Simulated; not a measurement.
# MoTe₂: electron bands

Two layers of MoTe₂, a = 3.439 Å in the plane. The plot shows bands computed with PBEsol (a plane-wave cutoff of 420 eV and 6 × 6 × 1 k-points). Dots are the computed points. Zero is the top of the valence band.

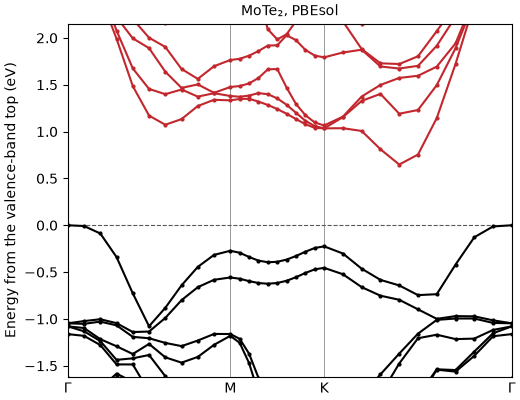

**Where on the path does the valence band peak?** At Γ.

**Where does the lowest empty state lie?** Between K and Γ (about 40 % of the way from K).

**Is the gap on this path direct, and how large is it?** Indirect, 0.65 eV; the smallest vertical gap is 1.26 eV.

Spin–orbit coupling is left out.

The run (SCF and bands, PBEsol, Te2Mo, 6 atoms, k-mesh 6×6×1, cutoff 420 eV) took 8.2 s on 1 × NVIDIA H100 80GB HBM3 (shared by up to 6 runs) with 2 threads of AMD EPYC 7R13 (Zen 3), shared host.
